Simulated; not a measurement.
# O₂⁻ on an F site in KCaF₃: computed EPR spectrum

Density-functional theory (PBE) gave the hyperfine couplings of this centre in KCaF₃ (spin 1/2), and a spin Hamiltonian with them the powder spectrum at 9.4 GHz, with a chosen line width of 0.3 mT. Nothing here is fitted to an experiment.

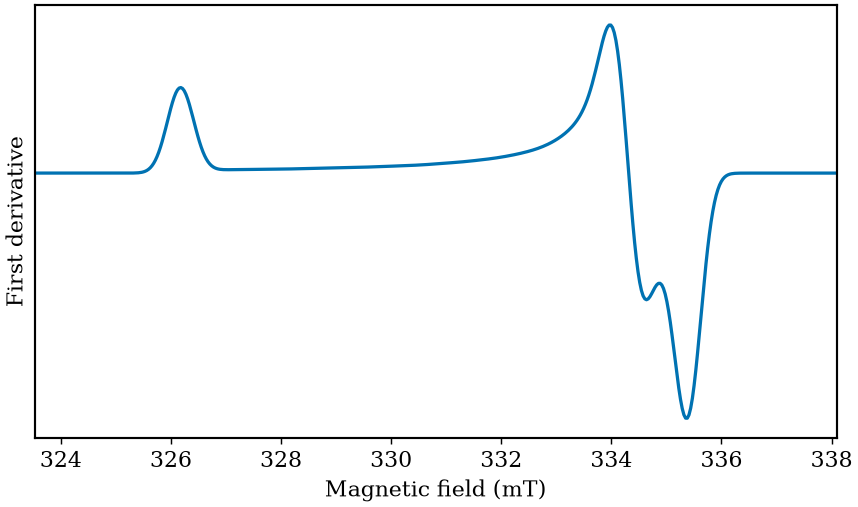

| nucleus | number | abundance (%) | A_iso (MHz) | principal values (MHz) |
| --- | --- | --- | --- | --- |
| ¹⁷O | 1 | 0.04 | −16.2 | −184.3, 66.9, 68.7 |
| ¹⁷O | 1 | 0.04 | −16.2 | −183.7, 66.7, 68.5 |
| ¹⁹F | 2 | 100 | −1.6 | −5.9, −1.3, 2.5 |
| ¹⁹F | 1 | 100 | −1.0 | −4.4, −0.7, 2.1 |
| ¹⁹F | 1 | 100 | −0.9 | −4.3, −0.7, 2.2 |
| ¹⁹F | 2 | 100 | −1.1 | −4.2, −0.2, 1.2 |

The strongest coupling in the table to an abundant isotope is that of two ¹⁹F nuclei: −6 to 2 MHz depending on the direction of the field, up to 0.209 mT. By itself it splits the signal into 3 lines. The line width of 0.3 mT is larger than such a step. Only the six kinds of nuclei with the strongest couplings are listed. Because g depends on direction (from 2.002 to 2.059), the signal would spread from 326.2 to 335.4 mT even without any nuclei. The g shifts come from orbital moments inside spheres around the atoms. The cell has 21 atoms, which puts neighbouring centres 7.8 Å apart. That is far more crowded than in a dilute crystal. Atoms that lie as near to a neighbouring centre as to this one are left out.

Wall times in the study that this comes from, which may hold more runs than are used here (K4Ca4O2F11, 21 atoms), on shared hosts:

| program | run | level | k-mesh | cutoff | hardware | wall time |
| --- | --- | --- | --- | --- | --- | --- |
| unnamed code | relaxation of atoms | PBE, spin-polarised | 2×2×2 | 420 eV | 4 threads of Arm Neoverse V2 | 86 s |
| unnamed code | SCF | PBE, spin-polarised | 2×2×2 | 420 eV | 4 threads of Arm Neoverse V2 | 15 s |
